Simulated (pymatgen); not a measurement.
# X-ray and neutron powder patterns of MgMnGe

MgMnGe (space group P4/nmm, No. 129), with a = 3.970 Å and c = 6.552 Å. The two patterns below are simulations from the same structure, for Cr Kα radiation (2.2910 Å) and neutrons of 2.41 Å (without magnetic scattering). The axis Q = 4π sin θ/λ doesn’t depend on the wavelength, so lines of the same planes stand at the same place.

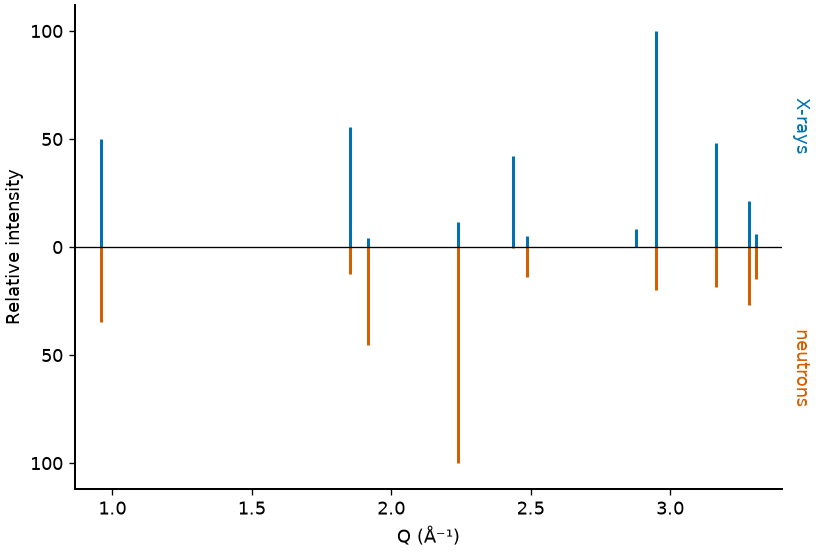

In the range that both cover, (112) (d = 2.132 Å) is the strongest line with X-rays and (110) (d = 2.807 Å) with neutrons. (110) goes from 11 % with X-rays to 100 % with neutrons. (112) goes from 100 % with X-rays to 20 % with neutrons. X-rays scatter from electrons, so Ge with 32 of them outweighs Mg with 12, and the atoms' scattering falls off towards high Q. Neutrons scatter from nuclei, without such a fall-off, and with scattering lengths that have nothing to do with the number of electrons: 8.2 fm for Ge, −3.7 fm for Mn and 5.4 fm for Mg. The negative sign of Mn means a phase opposite to that of the other nuclei. Both patterns are scaled to their strongest line in the range shown; lines under about 1 % are missing.

Wall times of the underlying runs (pymatgen, MgMnGe), all on 1 thread of Arm Neoverse V2, shared host:

| run | wall time |
| --- | --- |
| X-ray powder pattern | 1.4 s |
| neutron powder pattern | 1.2 s |
